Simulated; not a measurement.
# How the atoms sit in B₂O₃

B₂O₃, orthorhombic, space group Cmc2₁ (No. 36), with a = 7.826 Å, b = 4.624 Å and c = 4.134 Å. The picture shows the structure after relaxing cell and atoms with PBEsol.

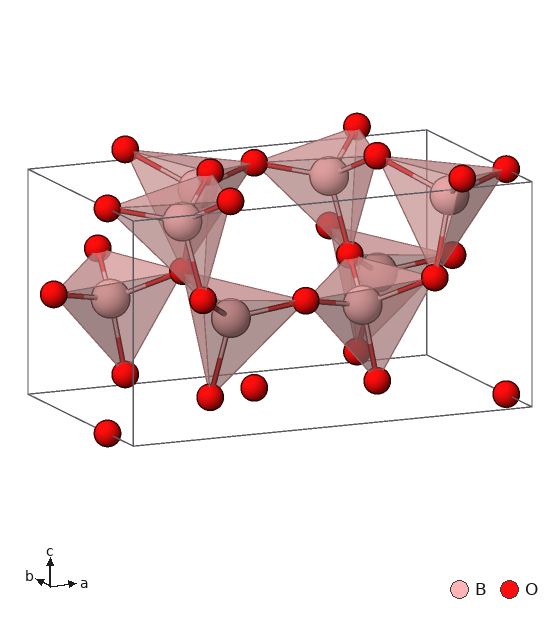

The B atoms sit inside the shaded polyhedra. The frame is the conventional cell. Atoms beyond the cell are drawn where they complete the neighbours of those inside.

Around each B lie four O, at the corners of a distorted tetrahedron, one at 1.38 Å and three at 1.50–1.51 Å. The BO₄ tetrahedra share corners with one another. Taken together, the bonds run through the whole crystal in three dimensions.

The conventional cell holds 4 formula units in 149.6 Å³, which makes a density of 3.09 g/cm³.

Measured cost: 34 s on 2 threads of Arm Neoverse V2, shared host (cell relaxation, PBEsol, B2O3, 10 atoms, k-mesh 7×7×7, cutoff 420 eV).
